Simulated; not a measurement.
**Single-point calculation, with input and output: AlAs**

The run: single-point calculation of AlAs (F-43m, 16 atoms in the cell). Method and program: DFT PBE, scalar-relativistic, plane waves, PAW, no spin polarisation.

The structure derives from an entry of the Crystallography Open Database.

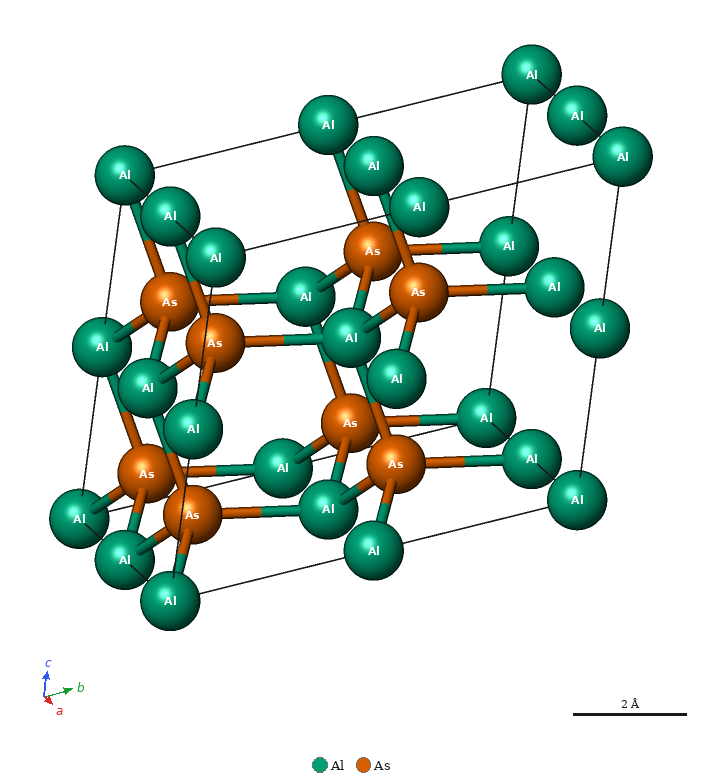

Figure 1. The input geometry (ball-and-stick view of the cell of the calculation, seen slightly off an axis). Near neighbours in the crystal (not all of them lie inside the picture): Al has 4 As at 2.45 Å; As has 4 Al at 2.45 Å.

The input:
```yaml
crystal:
  lattice:
    - [0.0, 5.6608, 5.6608]
    - [5.6608, 0.0, 5.6608]
    - [5.6608, 5.6608, 0.0]
  atoms:
    - { symbol: Al, position: [0.0, 0.0, 0.0] }
    - { symbol: As, position: [0.125, 0.125, 0.125] }
    - { symbol: Al, position: [0.0, 0.0, 0.5] }
    - { symbol: As, position: [0.125, 0.125, 0.625] }
    - { symbol: Al, position: [0.0, 0.5, 0.0] }
    - { symbol: As, position: [0.125, 0.625, 0.125] }
    - { symbol: Al, position: [0.0, 0.5, 0.5] }
    - { symbol: As, position: [0.125, 0.625, 0.625] }
    - { symbol: Al, position: [0.5, 0.0, 0.0] }
    - { symbol: As, position: [0.625, 0.125, 0.125] }
    - { symbol: Al, position: [0.5, 0.0, 0.5] }
    - { symbol: As, position: [0.625, 0.125, 0.625] }
    - { symbol: Al, position: [0.5, 0.5, 0.0] }
    - { symbol: As, position: [0.625, 0.625, 0.125] }
    - { symbol: Al, position: [0.5, 0.5, 0.5] }
    - { symbol: As, position: [0.625, 0.625, 0.625] }
basis:
  ecutwfc: 420
  ecutrho_ratio: 4
kpoints:
  mp_grid: { grid: [4, 4, 4] }
hamiltonian:
  xc: pbe
scf:
  occupations: { method: fixed }
output:
  forces: true
  stress: false
  eigenvalues: true
  core_levels:
    shells: { Al: "2p" }
    counted_from: valence_top
    eps_inf: [8.758, 8.758, 8.758]
```

Run on 4 threads of AMD EPYC (Zen 3), 189 GiB of memory available, shared host.

Run as:
```bash
dft run input.yaml --threads 4 --pin off --max-ram 10240MiB --backend cpu --events-out ev --progress --plain --runs-dir out
```

Output:
```
Engine: dft, x86_64-unknown-linux-gnu
Pseudopotentials: kind: paw
Pseudopotential: Al, paw, valence charge 3, recommended cutoff 420 eV (normal), Al.paw
Pseudopotential: As, paw, valence charge 15, recommended cutoff 420 eV (normal), As.paw
Functional definition: PBE
  parameter kappa = 0.804
  parameter beta = 0.06672455060314922
  exchange = pbe_x(kappa = kappa, mu = beta*pi^2/3)
  correlation = pbe_c(beta = beta)
Crystal: 16 atoms, lattice volume = 362.797 Å³
Basis set: ecut = 420 eV, 7119 PW (Γ), exchange–correlation on 108×108×108 points (8 copies of the dense FFT grid, shifted against one another)
Bands: 88, of which v1, the nominal top of the filled ones, is band 72 counted from 1 (71 counted from 0)
Symmetry: 192 space group operations
Space group: F-43m (ITA 216), of the structure as read, at distance tolerance 7.1e-5 Å
k-points: 8 of 64 (time reversal used)
Non-local potential: Al, projectors of the file, l = 0: 2, l = 1: 2, l = 2: 1
Non-local potential: As, projectors of the file, l = 0: 2, l = 1: 2, l = 2: 3, l = 3: 1
PAW form: soft (Blöchl's): semilocal exchange-correlation on the pseudo side does not see the compensation charge
PAW one-centre angular grid: Al, 110 points (default); XC on 64 Gauss nodes
PAW one-centre angular grid: As, 590 points (default); XC on 64 Gauss nodes
Initial density: superposition of atomic densities (neutral atoms: chi_scale 0, normalization atom), corrected by the library's trained network
Initial wavefunctions: pseudopotential atomic-orbital guess
Functional: x = pbe(κ = 0.804, μ = 0.2195149727645171), c = pbe(β = 0.06672455060314922)
SCF iter   1: F=—  HF=-43156.819243 eV  |F-HF|=—  |Δ(HF+E_count)|=         —  Δρ=1.65e-3  dr2=1.84e-2  ethr=1.77e-3  ⟨swp⟩=4.6  Hψ=2339  notcnv=0  defer=83
preconditioner: auto → Resta (q_TF=auto, 2.339 Å⁻¹)  ε∞=4.4  [insulator: Δε(μ)=1.420 eV  Ē_g=8.421 eV  n_scr=64 (ndim 8)  ℏωp=15.6 eV  f_vac=0.006  ε∞_Penn≈4.4]
SCF iter   2: F=—  HF=-43156.813648 eV  |F-HF|=—  |Δ(HF+E_count)|=   5.60e-3  Δρ=8.55e-4  dr2=5.05e-3  ethr=1.27e-5  ⟨swp⟩=2.5  Hψ=979  notcnv=0  defer=102
SCF iter   3: F=—  HF=-43156.812992 eV  |F-HF|=—  |Δ(HF+E_count)|=   6.55e-4  Δρ=1.85e-4  dr2=1.77e-4  ethr=3.51e-6  ⟨swp⟩=2.0  Hψ=919  notcnv=0  defer=102
SCF iter   4: F=—  HF=-43156.813086 eV  |F-HF|=—  |Δ(HF+E_count)|=   9.34e-5  Δρ=8.69e-5  dr2=5.67e-5  ethr=1.23e-7  ⟨swp⟩=2.0  Hψ=1214  notcnv=0  defer=77
SCF iter   5: F=—  HF=-43156.813015 eV  |F-HF|=—  |Δ(HF+E_count)|=   7.04e-5  Δρ=3.28e-5  dr2=5.75e-6  ethr=3.94e-8  ⟨swp⟩=2.0  Hψ=1214  notcnv=0  defer=71
SCF iter   6: F=—  HF=-43156.812685 eV  |F-HF|=—  |Δ(HF+E_count)|=   3.30e-4  Δρ=7.84e-6  dr2=2.35e-7  ethr=3.99e-9  ⟨swp⟩=2.0  Hψ=1214  notcnv=0  defer=71
SCF iter   7: F=-43156.812686 eV  HF=-43156.812686 eV  |F-HF|=9.77e-9  |Δ(HF+E_count)|=   3.21e-7  Δρ=1.23e-6  dr2=4.88e-9  ethr=6.94e-11  ⟨swp⟩=12.0  Hψ=3266  notcnv=0
SCF 1 converged in 7 iterations: F = -43156.812686 eV  dr2 = 4.88e-9
  greatest PAW one-centre occupation: 0.999 electrons in one spin orbital (limit 2), on the As atom at site 15 (counted from 0), in its partial waves of l = 2
```

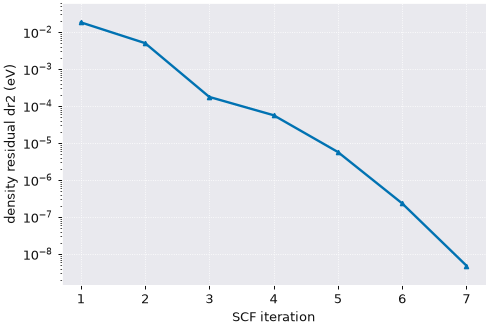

Figure 2. Convergence of the self-consistent field: density residual dr2 against the SCF iteration. The residual falls at every step.

```
── core hole 1/1: 2p of Al 0 ──
── 2p of Al 0: 66.390 eV over the cell without the hole, in 10 iterations ──
SCF converged after 7 iterations
Free energy (F): -43156.812686 eV
Harris-Foulkes:  -43156.812686 eV  (|F-HF|=9.77e-9)
Internal energy: -43156.812686 eV  (E = F + TS)
E sigma→0 (E₀):  -43156.812686 eV
Fermi energy:    6.367079 eV
--- Per-component energies (eV) ---
  E_band       = -2130.491765
  E_kinetic    = 1014.511284
  E_local      = -16908.772137  (includes V_loc(G=0)·N_el)
  E_nonlocal   = -5279.512901
  E_hartree    = 9045.138221
  E_xc         = -952.913801
  E_vxc        = -867.682214  (∫ρ·V_xc dr)
  E_paw        = -18424.574928  (= ΣΔE_a)
  E_vpaw       = 1820.683395  (= ΣTr[D̂ρ^β])
  E_aug_tail   = 0.000047  (compensation charges beyond the density's cutoff)
  E_ewald      = -11650.688471
  E_smearing   = -0.000000  (= −TS)
  E_closure    = 0.000000  (closes the sum)
  Σ components = -43156.812686   (vs F -43156.812686, Δ=0.00e0)
--- Forces (eV/Å), atoms counted from 1 ---
  atom   1  Al     0.00000000    -0.00000000    -0.00000000
  atom   2  As    -0.00000000    -0.00000000     0.00000000
  atom   3  Al     0.00000000     0.00000000    -0.00000000
  atom   4  As    -0.00000000     0.00000000    -0.00000000
  atom   5  Al     0.00000000    -0.00000000    -0.00000000
  atom   6  As    -0.00000000     0.00000000     0.00000000
  atom   7  Al     0.00000000    -0.00000000    -0.00000000
  atom   8  As    -0.00000000     0.00000000     0.00000000
  atom   9  Al     0.00000000     0.00000000    -0.00000000
  atom  10  As    -0.00000000     0.00000000     0.00000000
  atom  11  Al     0.00000000    -0.00000000    -0.00000000
  atom  12  As    -0.00000000     0.00000000     0.00000000
  atom  13  Al     0.00000000    -0.00000000     0.00000000
  atom  14  As    -0.00000000    -0.00000000     0.00000000
  atom  15  Al     0.00000000    -0.00000000    -0.00000000
  atom  16  As    -0.00000000     0.00000000     0.00000000
  max |Σ_I F_I| component: 6.45e-16 eV/Å
--- Band table (eV; the first three rows and the last of 8) ---
  k-point 0: bands = ["-28.0016", "-28.0016", "-28.0016", "-28.0008", "-28.0008", "-28.0008", "-28.0005", "-28.0005", "-28.0005", "-28.0005", "-27.9999", "-27.9999", "-27.9999", "-27.9999", "-27.9999", "-27.9999", "-27.9999", "-27.9999", "-27.9989", "-27.9989", "-27.9989", "-27.9989", "-27.9989", "-27.9989", "-27.9908", "-27.9908", "-27.9908", "-27.9902", "-27.9902", "-27.9900", "-27.9900", "-27.9900", "-27.9900", "-27.9900", "-27.9900", "-27.9900", "-27.9900", "-27.9893", "-27.9893", "-27.9893", "-5.4965", "-4.0806", "-4.0806", "-4.0806", "-4.0806", "-3.5326", "-3.5326", "-3.5326", "0.8085", "0.8085", "0.8085", "0.8085", "0.9486", "0.9486", "0.9486", "4.2013", "4.2013", "4.2013", "4.2013", "4.2013", "4.2013", "5.5458", "5.5458", "5.5458", "5.5458", "5.5458", "5.5458", "5.5458", "5.5458", "6.3671", "6.3671", "6.3671", "7.8119", "7.8119", "7.8119", "8.4211", "8.5162", "8.5162", "8.5162", "8.5162", "8.6709", "8.6709", "8.6709", "10.6706", "10.6706", "10.6706", "11.0592", "11.0592"]
  k-point 1: bands = ["-28.0014", "-28.0014", "-28.0014", "-28.0008", "-28.0007", "-28.0007", "-28.0006", "-28.0005", "-28.0005", "-28.0005", "-28.0000", "-28.0000", "-27.9999", "-27.9999", "-27.9999", "-27.9998", "-27.9998", "-27.9998", "-27.9991", "-27.9991", "-27.9991", "-27.9991", "-27.9991", "-27.9991", "-27.9906", "-27.9906", "-27.9906", "-27.9902", "-27.9902", "-27.9901", "-27.9901", "-27.9901", "-27.9900", "-27.9900", "-27.9899", "-27.9899", "-27.9899", "-27.9894", "-27.9894", "-27.9894", "-5.3438", "-4.3729", "-4.0200", "-4.0200", "-4.0200", "-3.6384", "-3.6384", "-3.6384", "0.9932", "0.9932", "0.9932", "1.1786", "1.1786", "1.1786", "1.4428", "3.7476", "3.7476", "3.7476", "4.3498", "4.3498", "4.3498", "4.6744", "4.6744", "4.6744", "4.9437", "5.2766", "5.2766", "5.2766", "5.6377", "5.6377", "6.2069", "6.2069", "8.2578", "8.2578", "8.2578", "8.6461", "9.1675", "9.2975", "9.2975", "9.2975", "9.4834", "9.4834", "9.4834", "10.8493", "10.8493", "10.8493", "10.9518", "10.9518"]
  k-point 2: bands = ["-28.0009", "-28.0009", "-28.0009", "-28.0009", "-28.0009", "-28.0009", "-28.0007", "-28.0007", "-28.0003", "-28.0003", "-28.0003", "-28.0003", "-27.9996", "-27.9996", "-27.9996", "-27.9996", "-27.9996", "-27.9996", "-27.9994", "-27.9994", "-27.9994", "-27.9994", "-27.9994", "-27.9994", "-27.9904", "-27.9904", "-27.9904", "-27.9904", "-27.9904", "-27.9904", "-27.9901", "-27.9901", "-27.9901", "-27.9901", "-27.9897", "-27.9897", "-27.9897", "-27.9897", "-27.9897", "-27.9897", "-4.9203", "-4.9203", "-3.8508", "-3.8508", "-3.8508", "-3.8508", "-3.8508", "-3.8508", "1.3318", "1.3318", "1.3318", "1.3318", "1.3318", "1.3318", "2.9885", "2.9885", "3.6470", "3.6470", "3.6470", "3.6470", "3.6470", "3.6470", "4.7585", "4.7585", "4.7585", "4.7585", "4.7585", "4.7585", "5.8906", "5.8906", "5.8906", "5.8906", "8.9371", "8.9371", "8.9371", "8.9371", "8.9371", "8.9371", "8.9908", "8.9908", "11.2919", "11.2919", "11.2919", "11.2919", "11.5428", "11.5428", "11.5428", "11.5428"]
  k-point 7: bands = ["-28.0009", "-28.0009", "-28.0009", "-28.0009", "-28.0004", "-28.0004", "-28.0004", "-28.0004", "-28.0000", "-28.0000", "-28.0000", "-28.0000", "-27.9999", "-27.9999", "-27.9999", "-27.9999", "-27.9999", "-27.9999", "-27.9999", "-27.9999", "-27.9992", "-27.9992", "-27.9992", "-27.9992", "-27.9903", "-27.9903", "-27.9903", "-27.9903", "-27.9903", "-27.9903", "-27.9903", "-27.9903", "-27.9898", "-27.9898", "-27.9898", "-27.9898", "-27.9898", "-27.9898", "-27.9898", "-27.9898", "-4.5661", "-4.5661", "-4.5661", "-4.5661", "-3.7057", "-3.7057", "-3.7057", "-3.7057", "1.3918", "1.3918", "1.3918", "1.3918", "2.6104", "2.6104", "2.6104", "2.6104", "3.0277", "3.0277", "3.0277", "3.0277", "4.4208", "4.4208", "4.4208", "4.4208", "4.4888", "4.4888", "4.4888", "4.4888", "5.3955", "5.3955", "5.3955", "5.3955", "9.9723", "9.9723", "9.9723", "9.9723", "10.0434", "10.0434", "10.0434", "10.0434", "10.6503", "10.6503", "10.6503", "10.6503", "11.6511", "11.6511", "11.6511", "11.6511"]
--- Core levels from the valence top (as output.core_levels.counted_from types it; a hole's nearest image at 8.0 Å) ---
  the holes have spin, beside a run without
  atom         alike  shell      binding/eV   shift/eV difference/eV images/eV   SCF
  Al 0             8     2p          73.232     +0.000        66.390    +0.333    10
  the dataset of Al with a 2p hole: scattering error 0.001 eV (0.004 eV in the local channel); free atom: scalar-relativistic, large and small components
  the two lines of Al's 2p: 2p1/2 +0.276 eV and 2p3/2 -0.138 eV off its levels, 1 : 2 in strength
  Al 0 2p: small_cell
  the highest filled level without a hole stands at 6.3671 eV, at the point (0.0000, 0.0000, 0.0000)
  Al 0 2p: the alignment adds +0.1427 eV (standard deviation 0.0986 over 11 far atoms)
  a level is its difference with the images' term at an eps_inf of 8.758, the alignment and the highest filled level
```

Summary:

```tsv
quantity	value
outcome	converged
space group (tolerance 0.01 Å)	F-43m (216)
electrons treated	144
free energy	−43156.8127 eV
Fermi energy	6.367 eV
gap on the k-point mesh	1.44 eV
largest force (length of the vector)	under 0.001 eV/Å
wall time	56 s (CPU time 2.5 min)
peak memory	1.2 GiB
```
